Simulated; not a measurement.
# Run report: C$_{9}$H$_{20}$IN, molecular dynamics

- system: C$_{9}$H$_{20}$IN (N-butyl-N-methylpyrrolidinium iodide), SMILES CCCC[N+]1(C)CCCC1.[I-]
- method: RKS BLYP-d3bjatm/def2-SVP

The geometry comes from this level: PBE0-D4/def2-SVP. Figures and captions count atoms from 1; the log counts them from 0 in places.

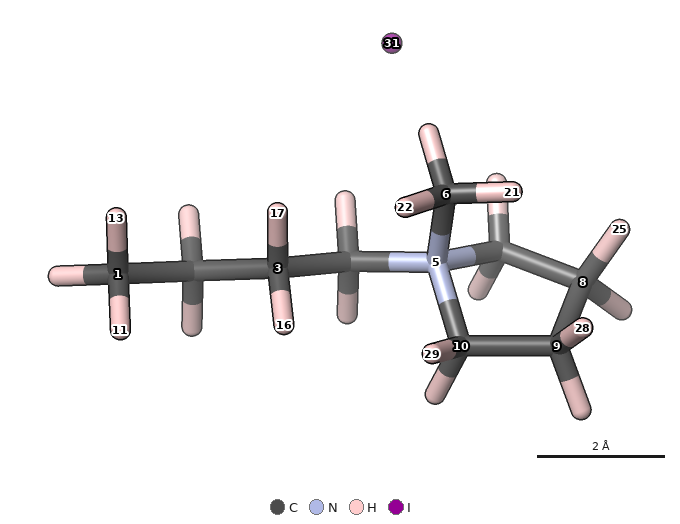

**Figure 1.** The starting structure (stick view, seen at a tilt; atoms are numbered from 1 in the order of the input). Bond lengths as drawn: C–C 1.51 to 1.55 Å, C–H 1.10 to 1.11 Å and C–N 1.49 to 1.51 Å.

**Input file**
```yaml
crystal:
  periodic: [false, false, false]
  atoms:
    - {symbol: C, position_ang: [4.192483, 0.488713, 0.051075]}
    - {symbol: C, position_ang: [2.983267, -0.430152, 0.095845]}
    - {symbol: C, position_ang: [1.660260, 0.327274, 0.027338]}
    - {symbol: C, position_ang: [0.503933, -0.640839, 0.138693]}
    - {symbol: N, position_ang: [-0.865366, -0.034898, 0.016530]}
    - {symbol: C, position_ang: [-1.056643, 1.043774, 1.028864]}
    - {symbol: C, position_ang: [-1.904284, -1.107246, 0.227466]}
    - {symbol: C, position_ang: [-3.179480, -0.535686, -0.373198]}
    - {symbol: C, position_ang: [-2.707976, 0.481952, -1.436247]}
    - {symbol: C, position_ang: [-1.182324, 0.463520, -1.357124]}
    - {symbol: H, position_ang: [4.213454, 1.086129, -0.875909]}
    - {symbol: H, position_ang: [5.130742, -0.084340, 0.098864]}
    - {symbol: H, position_ang: [4.190234, 1.191558, 0.900118]}
    - {symbol: H, position_ang: [3.033896, -1.156507, -0.735315]}
    - {symbol: H, position_ang: [2.997728, -1.026280, 1.024536]}
    - {symbol: H, position_ang: [1.616783, 0.911687, -0.910384]}
    - {symbol: H, position_ang: [1.630615, 1.045580, 0.862556]}
    - {symbol: H, position_ang: [0.507000, -1.135854, 1.132059]}
    - {symbol: H, position_ang: [0.558477, -1.413027, -0.644632]}
    - {symbol: H, position_ang: [-0.837839, 0.606550, 2.023360]}
    - {symbol: H, position_ang: [-2.095135, 1.391152, 0.990618]}
    - {symbol: H, position_ang: [-0.381873, 1.874691, 0.796336]}
    - {symbol: H, position_ang: [-1.548984, -1.984025, -0.332588]}
    - {symbol: H, position_ang: [-1.912070, -1.366098, 1.303014]}
    - {symbol: H, position_ang: [-3.797486, -0.050835, 0.395888]}
    - {symbol: H, position_ang: [-3.791228, -1.340083, -0.803072]}
    - {symbol: H, position_ang: [-3.036198, 0.216652, -2.450581]}
    - {symbol: H, position_ang: [-3.103689, 1.486724, -1.230792]}
    - {symbol: H, position_ang: [-0.700585, 1.435808, -1.520044]}
    - {symbol: H, position_ang: [-0.748686, -0.262147, -2.060302]}
    - {symbol: I, position_ang: [-0.369004, -1.483757, 3.616998]}
basis:
  gaussian: {orbitals: def2-SVP}
hamiltonian: {xc: {name: BLYP}, dispersion: d3bjatm}
md: {timestep: 0.5 fs, n_steps: 12, ensemble: nvt_langevin, temperature: 300, initial_velocities: maxwell_boltzmann, friction: 0.01, seed: 494}
scf: {omitted_lower_state_checks: [starts]}
```

Command:
```bash
dft run in.yaml --threads 4 --pin off --events-out ev --progress --plain --max-ram 6963MiB
```

**Log**
```
Functional definition: BLYP
  name "BLYP"
  cite "Becke, Phys. Rev. A 38, 3098 (1988) doi:10.1103/PhysRevA.38.3098"
  cite "Lee, Yang & Parr, Phys. Rev. B 37, 785 (1988) doi:10.1103/PhysRevB.37.785"
  parameter beta = 0.0042
  parameter a = 0.04918
  parameter b = 0.132
  parameter c = 0.2533
  parameter d = 0.349
  exchange = b88_x(beta = beta)
  correlation = lyp_c(a = a, b = b, c = c, d = d)
these checks for a lower state are left out or cut short: starts
3070 factors; their error is unknown
mean field evaluation 1: about -19209.8293 eV, gradient 9.4e1 eV
mean field evaluation 2: about -19180.8331 eV, gradient 1.4e2 eV
mean field evaluation 4: about -19233.3439 eV, gradient 6.0e0 eV
mean field evaluation 8: about -19233.4270 eV, gradient 2.5e-1 eV
mean field evaluation 16: about -19233.2627 eV, gradient 5.7e-3 eV
mean field -19233.26268735 eV, -706.8093669865 hartree, gradient 3.8e-5 eV, S^2 0.000000; 0 other end points of the search recorded, 0 dependent functions left out
the calculation of the forces begins
reference -19233.26317934 eV, -706.8093850666 hartree; 53, 53 occupied and 213, 213 virtual orbitals, 3070 factors
md step     0: t =     0.00 fs  T =   290.3 K  F+E_penalty+E_count = -19235.19224115 eV  E_kin = 1.163340 eV  (31 SCF iters)
these checks for a lower state are left out or cut short: starts, cluster_reference, orbital_swaps, neighbouring_geometries, increment
3070 factors; their error is unknown
mean field -19233.23209612 eV, -706.8082427793 hartree, gradient 1.5e-5 eV, S^2 0.000000; 0 other end points of the search recorded, 0 dependent functions left out
[... from here on the field's lines of each further geometry are left out, up to the last ...]
md step     1: t =     0.50 fs  T =   290.4 K  F+E_penalty+E_count = -19235.16322182 eV  E_kin = 1.163726 eV  (32 SCF iters)
md step     2: t =     1.00 fs  T =   272.0 K  F+E_penalty+E_count = -19235.08308125 eV  E_kin = 1.089999 eV  (32 SCF iters)
md step     3: t =     1.50 fs  T =   237.9 K  F+E_penalty+E_count = -19234.97191844 eV  E_kin = 0.953391 eV  (32 SCF iters)
md step     4: t =     2.00 fs  T =   211.7 K  F+E_penalty+E_count = -19234.85434292 eV  E_kin = 0.848180 eV  (32 SCF iters)
md step     5: t =     2.50 fs  T =   185.2 K  F+E_penalty+E_count = -19234.74901097 eV  E_kin = 0.741972 eV  (32 SCF iters)
md step     6: t =     3.00 fs  T =   162.0 K  F+E_penalty+E_count = -19234.66877565 eV  E_kin = 0.649202 eV  (32 SCF iters)
md step     7: t =     3.50 fs  T =   153.6 K  F+E_penalty+E_count = -19234.61928032 eV  E_kin = 0.615522 eV  (32 SCF iters)
md step     8: t =     4.00 fs  T =   142.2 K  F+E_penalty+E_count = -19234.59405561 eV  E_kin = 0.569829 eV  (32 SCF iters)
md step     9: t =     4.50 fs  T =   135.7 K  F+E_penalty+E_count = -19234.58586814 eV  E_kin = 0.543894 eV  (32 SCF iters)
md step    10: t =     5.00 fs  T =   131.2 K  F+E_penalty+E_count = -19234.58641674 eV  E_kin = 0.525764 eV  (32 SCF iters)
md step    11: t =     5.50 fs  T =   132.2 K  F+E_penalty+E_count = -19234.58425034 eV  E_kin = 0.529926 eV  (32 SCF iters)
the calculation of the forces begins
reference -19232.63549542 eV, -706.7863181081 hartree; 53, 53 occupied and 213, 213 virtual orbitals, 3070 factors
these checks for a lower state are left out or cut short: starts
3070 factors; their error is unknown
mean field -19232.63500721 eV, -706.7863001666 hartree, gradient 1.5e-5 eV, S^2 0.000000; 0 other end points of the search recorded, 0 dependent functions left out
the calculation of the forces begins
reference -19232.63549542 eV, -706.7863181081 hartree; 53, 53 occupied and 213, 213 virtual orbitals, 3070 factors
md step    12: t =     6.00 fs  T =   137.3 K  F+E_penalty+E_count = -19234.57132047 eV  E_kin = 0.550340 eV  (33 SCF iters)
```

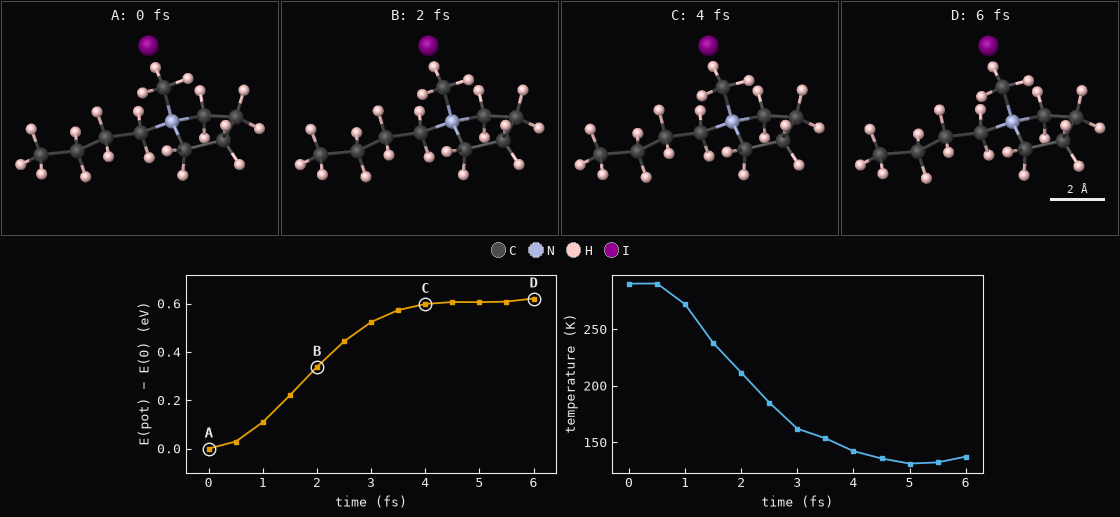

**Figure 2.** Frames of the molecular dynamics (ball-and-stick, seen at a tilt) above the curves, on which the letters mark them. The trajectory kept here has 13 frames over 6 fs. The temperature starts at 290 K, ranges from 131 to 290 K and averages 142 K over the second half. The potential energy ends 0.621 eV above its first value. After an unweighted best fit of the last frame on the first, the root-mean-square displacement is 0.09 Å, and H19 has moved furthest (0.21 Å).

```
Total energy: -19234.57180868 eV, -706.8574763081 hartree
Atom 0 at     4.210015     0.505320     0.055832 Å, force    -0.537414     0.207804    -0.287245 eV/Å
Atom 1 at     2.967194    -0.427299     0.059804 Å, force     0.702154    -0.222474     0.306181 eV/Å
Atom 2 at     1.659347     0.324230     0.051244 Å, force    -1.230849     1.072497    -0.251199 eV/Å
Atom 3 at     0.504812    -0.660789     0.140295 Å, force    -0.415440    -0.646754     0.654824 eV/Å
Atom 4 at    -0.880635    -0.046642    -0.003260 Å, force     1.208254     0.023317     0.859732 eV/Å
Atom 5 at    -1.027005     1.056952     1.054316 Å, force    -0.066068    -0.014830    -1.196211 eV/Å
Atom 6 at    -1.912189    -1.086903     0.227060 Å, force     0.833330    -2.139480     0.344939 eV/Å
Atom 7 at    -3.176609    -0.559637    -0.380602 Å, force    -1.147076     0.252453     0.601999 eV/Å
Atom 8 at    -2.694904     0.453843    -1.450696 Å, force    -1.522386    -0.674972    -1.011677 eV/Å
Atom 9 at    -1.219763     0.452996    -1.345733 Å, force     1.886811    -0.065348    -1.720654 eV/Å
Atom 10 at     4.157622     1.094942    -0.892787 Å, force     0.327913    -0.143960     0.122710 eV/Å
Atom 11 at     5.146172    -0.081586     0.082340 Å, force     0.091200     0.104065    -0.014636 eV/Å
Atom 12 at     4.224348     1.278988     0.869757 Å, force    -0.122123    -0.557706    -0.083520 eV/Å
Atom 13 at     3.017300    -1.136632    -0.810381 Å, force    -0.010188     0.396261     0.118740 eV/Å
Atom 14 at     2.921830    -1.107297     0.939318 Å, force     0.329095     0.150106     0.125765 eV/Å
Atom 15 at     1.543338     1.047769    -0.807348 Å, force     0.249728    -0.633038    -0.137183 eV/Å
Atom 16 at     1.518697     1.035981     0.903529 Å, force     0.677288    -0.463023     0.142083 eV/Å
Atom 17 at     0.409501    -1.101407     1.170657 Å, force     0.525421     0.188958     0.020445 eV/Å
Atom 18 at     0.583365    -1.573561    -0.491070 Å, force    -0.093594     0.487351    -0.481382 eV/Å
Atom 19 at    -0.760337     0.644313     2.062037 Å, force    -0.239647    -0.009259    -0.208121 eV/Å
Atom 20 at    -2.092343     1.327509     0.912560 Å, force     0.339198     0.592863     0.670650 eV/Å
Atom 21 at    -0.309868     1.814798     0.677113 Å, force    -0.529649     0.320456     0.538239 eV/Å
Atom 22 at    -1.556056    -1.972438    -0.360642 Å, force    -0.147233     0.228704     0.160059 eV/Å
Atom 23 at    -1.796501    -1.401627     1.301896 Å, force    -0.598656     0.208994    -0.133851 eV/Å
Atom 24 at    -3.741278     0.044363     0.367055 Å, force    -0.250080    -0.580031    -0.047096 eV/Å
Atom 25 at    -3.801219    -1.412699    -0.762947 Å, force     0.156921     0.659003     0.195703 eV/Å
Atom 26 at    -2.984800     0.076961    -2.467865 Å, force    -0.061858     0.669676     0.358269 eV/Å
Atom 27 at    -3.106976     1.443452    -1.236438 Å, force    -0.353167     0.329310    -0.283051 eV/Å
Atom 28 at    -0.718809     1.409731    -1.579007 Å, force    -0.028404     0.070506     0.220438 eV/Å
Atom 29 at    -0.800396    -0.288809    -2.074303 Å, force     0.023183     0.205188     0.373229 eV/Å
Atom 30 at    -0.363066    -1.478673     3.618541 Å, force     0.003338    -0.016632     0.041822 eV/Å
Dipole moment:    -0.341695     0.927477    -2.416449 e Å
Checks for a lower state left out: starts
```

**Trajectory as extended XYZ (Å, eV, eV/Å), 3 of the 13 frames kept, from step=0 to step=12**
```
31
Properties=species:S:1:pos:R:3:forces:R:3 step=0 time_fs=0.0 energy=-19235.19224 temperature=290.3
C     4.1925    0.4887    0.0511    0.1964   0.1045  -0.0003
C     2.9833   -0.4302    0.0958    0.0394  -0.2124   0.0283
C     1.6603    0.3273    0.0273   -0.0247   0.1812  -0.0196
C     0.5039   -0.6408    0.1387    0.2840  -0.2601   0.0400
N    -0.8654   -0.0349    0.0165    0.1375  -0.0097   0.0820
C    -1.0566    1.0438    1.0289   -0.0643   0.3921   0.3331
C    -1.9043   -1.1072    0.2275   -0.2158  -0.4888   0.1810
C    -3.1795   -0.5357   -0.3732   -0.3343  -0.1327   0.0876
C    -2.7080    0.4820   -1.4362   -0.2197   0.2027  -0.2601
C    -1.1823    0.4635   -1.3571    0.1347   0.2083  -0.4846
H     4.2135    1.0861   -0.8759    0.0117   0.1397  -0.1982
H     5.1307   -0.0843    0.0989    0.2264  -0.1119   0.0085
H     4.1902    1.1916    0.9001    0.0061   0.1631   0.1757
H     3.0339   -1.1565   -0.7353    0.0059  -0.1670  -0.1762
H     2.9977   -1.0263    1.0245   -0.0006  -0.1319   0.1866
H     1.6168    0.9117   -0.9104   -0.0097   0.1343  -0.1811
H     1.6306    1.0456    0.8626   -0.0061   0.1500   0.1536
H     0.5070   -1.1359    1.1321    0.0239  -0.0986   0.1731
H     0.5585   -1.4130   -0.6446    0.0178  -0.1518  -0.1451
H    -0.8378    0.6066    2.0234    0.0376  -0.0628   0.2004
H    -2.0951    1.3912    0.9906   -0.1746   0.0862   0.0203
H    -0.3819    1.8747    0.7963    0.1163   0.1706  -0.0331
H    -1.5490   -1.9840   -0.3326    0.0536  -0.1739  -0.0999
H    -1.9121   -1.3661    1.3030   -0.0029  -0.0592   0.1963
H    -3.7975   -0.0508    0.3959   -0.1333   0.1063   0.1622
H    -3.7912   -1.3401   -0.8031   -0.1356  -0.1761  -0.0983
H    -3.0362    0.2167   -2.4506   -0.0729  -0.0538  -0.2255
H    -3.1037    1.4867   -1.2308   -0.0817   0.2168   0.0409
H    -0.7006    1.4358   -1.5200    0.0957   0.1814  -0.0385
H    -0.7487   -0.2621   -2.0603    0.0814  -0.1345  -0.1431
I    -0.3690   -1.4838    3.6170    0.0076  -0.0121   0.0342
31
Properties=species:S:1:pos:R:3:forces:R:3 step=6 time_fs=3.0 energy=-19234.66878 temperature=162.0
C     4.2006    0.4943    0.0578    0.3085   0.5148  -1.4097
C     2.9720   -0.4294    0.0741    0.5313   0.4244   0.6719
C     1.6661    0.3215    0.0392   -1.1849   1.4213   0.0864
C     0.5055   -0.6466    0.1429   -0.1553  -0.9721  -0.7288
N    -0.8761   -0.0392    0.0044    0.9407  -0.0441   0.6390
C    -1.0415    1.0551    1.0404   -0.4694  -1.0907   0.6680
C    -1.9091   -1.0935    0.2198    0.0823  -0.7452   2.1108
C    -3.1765   -0.5543   -0.3818   -0.4495   1.4680   1.3425
C    -2.6955    0.4672   -1.4430   -1.0423   0.1724   0.1216
C    -1.2048    0.4553   -1.3480    1.3849   1.6025  -1.0280
H     4.1764    1.1187   -0.9317    0.2661  -0.8356   1.2571
H     5.1574   -0.0971    0.1015   -0.4292   0.3819  -0.1034
H     4.2101    1.2390    0.8810   -0.0923  -0.1701   0.0736
H     3.0176   -1.1366   -0.7534    0.0533  -0.3508  -0.6446
H     2.9479   -1.0579    0.9762    0.2034  -0.1575   0.3885
H     1.5604    0.9883   -0.8609    0.2352  -0.4347  -0.0029
H     1.5488    1.0668    0.8873    0.5506  -0.6639  -0.2905
H     0.4470   -1.1237    1.1249    0.3102  -0.1219   0.7798
H     0.5761   -1.5260   -0.5672   -0.0958   0.7937   0.0466
H    -0.7774    0.6180    2.0813   -0.4355   0.3135  -1.0167
H    -2.1060    1.3285    0.9317    0.2533   0.5419   0.4857
H    -0.3412    1.8087    0.7334    0.2587   1.0868  -0.0160
H    -1.5630   -1.9447   -0.3266    0.4013  -1.0859  -0.7220
H    -1.8420   -1.3987    1.3365   -0.3617   0.4042  -0.9766
H    -3.7616    0.0227    0.3948    0.0872  -0.6634  -0.4198
H    -3.7774   -1.3595   -0.7672   -0.6757  -0.5845  -0.3717
H    -3.0089    0.1405   -2.4277   -0.2468   0.1166  -0.7676
H    -3.1076    1.4682   -1.2285   -0.1228   0.0481  -0.1837
H    -0.6941    1.4506   -1.5669   -0.4737  -0.8195   0.3508
H    -0.7887   -0.2558   -2.0544    0.3743  -0.5380  -0.3794
I    -0.3669   -1.4809    3.6178   -0.0064  -0.0124   0.0389
31
Properties=species:S:1:pos:R:3:forces:R:3 step=12 time_fs=6.0 energy=-19234.57132 temperature=137.3
C     4.2100    0.5053    0.0558   -0.5374   0.2078  -0.2872
C     2.9672   -0.4273    0.0598    0.7022  -0.2225   0.3062
C     1.6593    0.3242    0.0512   -1.2308   1.0725  -0.2512
C     0.5048   -0.6608    0.1403   -0.4154  -0.6468   0.6548
N    -0.8806   -0.0466   -0.0033    1.2083   0.0233   0.8597
C    -1.0270    1.0570    1.0543   -0.0661  -0.0148  -1.1962
C    -1.9122   -1.0869    0.2271    0.8333  -2.1395   0.3449
C    -3.1766   -0.5596   -0.3806   -1.1471   0.2525   0.6020
C    -2.6949    0.4538   -1.4507   -1.5224  -0.6750  -1.0117
C    -1.2198    0.4530   -1.3457    1.8868  -0.0653  -1.7207
H     4.1576    1.0949   -0.8928    0.3279  -0.1440   0.1227
H     5.1462   -0.0816    0.0823    0.0912   0.1041  -0.0146
H     4.2243    1.2790    0.8698   -0.1221  -0.5577  -0.0835
H     3.0173   -1.1366   -0.8104   -0.0102   0.3963   0.1187
H     2.9218   -1.1073    0.9393    0.3291   0.1501   0.1258
H     1.5433    1.0478   -0.8073    0.2497  -0.6330  -0.1372
H     1.5187    1.0360    0.9035    0.6773  -0.4630   0.1421
H     0.4095   -1.1014    1.1707    0.5254   0.1890   0.0204
H     0.5834   -1.5736   -0.4911   -0.0936   0.4874  -0.4814
H    -0.7603    0.6443    2.0620   -0.2396  -0.0093  -0.2081
H    -2.0923    1.3275    0.9126    0.3392   0.5929   0.6706
H    -0.3099    1.8148    0.6771   -0.5296   0.3205   0.5382
H    -1.5561   -1.9724   -0.3606   -0.1472   0.2287   0.1601
H    -1.7965   -1.4016    1.3019   -0.5987   0.2090  -0.1339
H    -3.7413    0.0444    0.3671   -0.2501  -0.5800  -0.0471
H    -3.8012   -1.4127   -0.7629    0.1569   0.6590   0.1957
H    -2.9848    0.0770   -2.4679   -0.0619   0.6697   0.3583
H    -3.1070    1.4435   -1.2364   -0.3532   0.3293  -0.2831
H    -0.7188    1.4097   -1.5790   -0.0284   0.0705   0.2204
H    -0.8004   -0.2888   -2.0743    0.0232   0.2052   0.3732
I    -0.3631   -1.4787    3.6185    0.0033  -0.0166   0.0418
```

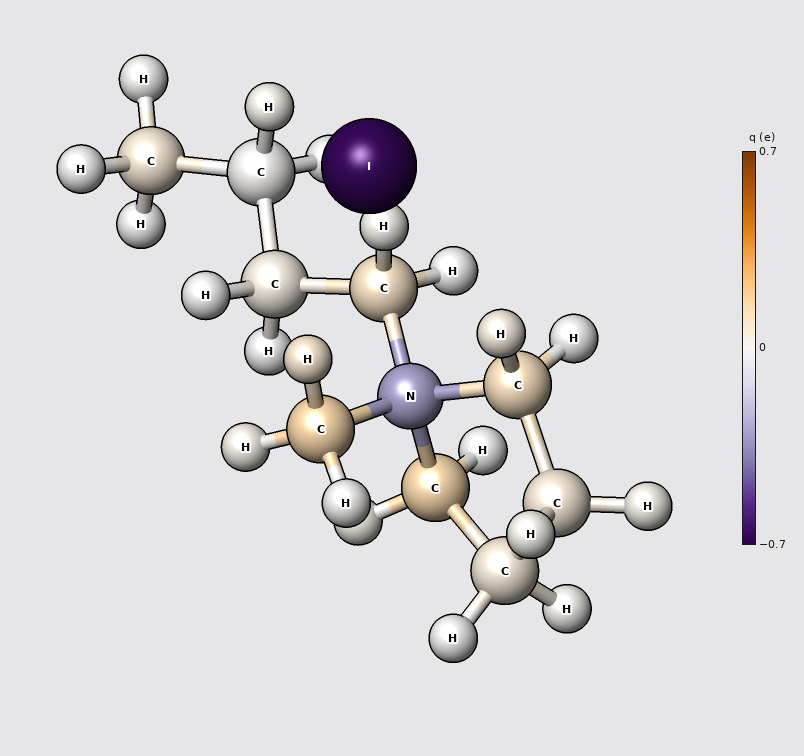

**Figure 3.** Mulliken charges, as the colour of each atom (ball-and-stick view, seen at a tilt). By element: C +0.01 to +0.15, N −0.30, H −0.02 to +0.07 and I −0.66 e.

**Results in brief**

```json
{"quantity": "outcome", "value": "finished"}
{"quantity": "mean temperature over the second half", "value": "142 K"}
{"quantity": "trajectory", "value": "12 steps, 6 fs"}
{"quantity": "ensemble", "value": "nvt_langevin"}
{"quantity": "temperature in the input", "value": "300 K"}
{"quantity": "time step", "value": "0.5 fs"}
{"quantity": "potential energy (last step)", "value": "−19234.5718 eV"}
{"quantity": "mean-field energy (last step)", "value": "−19232.6355 eV"}
{"quantity": "dispersion energy (last step)", "value": "−1.9363 eV"}
{"quantity": "SCF solution under orbital rotations (last step)", "value": "stable"}
{"quantity": "largest force (length of the vector) (last step)", "value": "2.554 eV/Å"}
{"quantity": "dipole moment (last step)", "value": "12.54 D"}
{"quantity": "hardware", "value": "4 threads of Arm Neoverse V1, 23 GiB of memory available, shared host"}
{"quantity": "wall time", "value": "1.9 min (CPU time 7.2 min)"}
{"quantity": "peak memory", "value": "0.54 GiB"}
```

**Remarks**

So short a trajectory is not equilibrated. The logged temperature at the start can lie below the typed one, since it is counted over all degrees of freedom. The temperature stays far from the 300 K of the thermostat over the second half: the run isn't equilibrated.
